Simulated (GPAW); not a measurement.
# LiBr: electron bands

LiBr in the hexagonal space group P6₃mc, with a = 4.140 Å and c = 6.693 Å. The plot shows bands taken from an LDA calculation by GPAW (a plane-wave cutoff of 600 eV). Dots are the computed points. Zero is the top of the valence band.

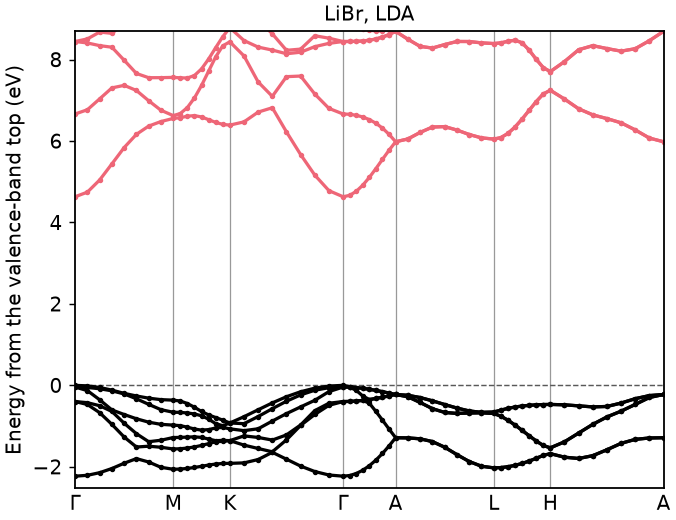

Both band edges lie at Γ on this path. The gap is 4.63 eV and direct on this path, to within 0.01 eV. The uppermost set of filled bands, six in number, spans 2.2 eV on these lines. Gaps from LDA tend to fall short of measured ones, often by a third or more. The run leaves out spin–orbit coupling, which splits some of these bands by up to a few tenths of an eV. LiBr normally takes another structure (Fm3̄m).

Wall times in the study that this comes from, which may hold more runs than are used here (GPAW, LDA, LiBr, 4 atoms, cutoff 600 eV), all on 4 MPI ranks of Arm Neoverse V2, shared host:

| run | k-mesh | wall time |
| --- | --- | --- |
| SCF | 6×6×4 | 5.8 s |
| bands | – | 11 s |

Each time is that of one step. Some steps read the files of earlier runs, which need not all be listed here.
